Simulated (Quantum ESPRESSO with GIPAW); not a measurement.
# TeO₂: what parts the ¹⁷O shieldings of O(2) and O(1)

TeO₂, orthorhombic, space group P2₁2₁2₁ (No. 19). GIPAW with PBEsol, as programmed for Quantum ESPRESSO, gave the shielding tensors, after atoms and cell had been relaxed. The method adds up four parts: the currents of the core electrons, of the valence electrons as smooth waves, and two corrections for what these waves miss close to the nucleus, one diamagnetic and one paramagnetic.

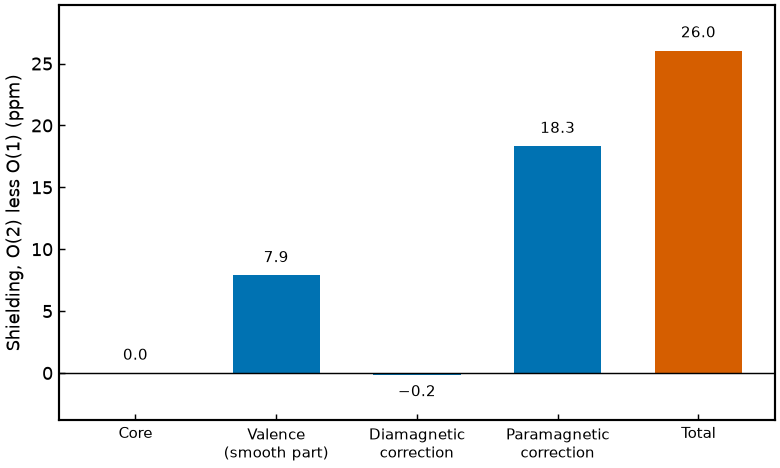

```
site                neighbours   core  valence  diamagnetic corr. paramagnetic corr. shielding (ppm)
O(1)  two Te at 1.97 to 2.07 Å  270.5    −12.3               17.0              −304.2            −29.0
O(2)  two Te at 1.89 to 2.27 Å  270.5     −4.5               16.9              −285.8             −2.9
```

O(2) is shielded by 26.0 ppm more than O(1). Most of this, 18.3 ppm, comes from the paramagnetic correction. The core part is that of the free atom and so the same on both. The paramagnetic part depends on how easily the field mixes filled with empty states around the atom, which is where neighbours and bonds tell. Spin–orbit coupling, which Te would call for, is left out.

Unless a measurement is named, the values are calculated.

Wall times in the study that this comes from, which may hold more runs than are used here (PBEsol, TeO2, 12 atoms, k-mesh 7×6×4, cutoff 55 Ry), all on 4 MPI ranks of Arm Neoverse V1, shared host:

| program | run | wall time |
| --- | --- | --- |
| Quantum ESPRESSO's pw.x | SCF | 4.3 min |
| Quantum ESPRESSO's gipaw.x | NMR shieldings | 39 min |

Each time is that of one step. Some steps read the files of earlier runs, which need not all be listed here.

[This study's Quantum ESPRESSO runs used a patched development version (8.0dev).]
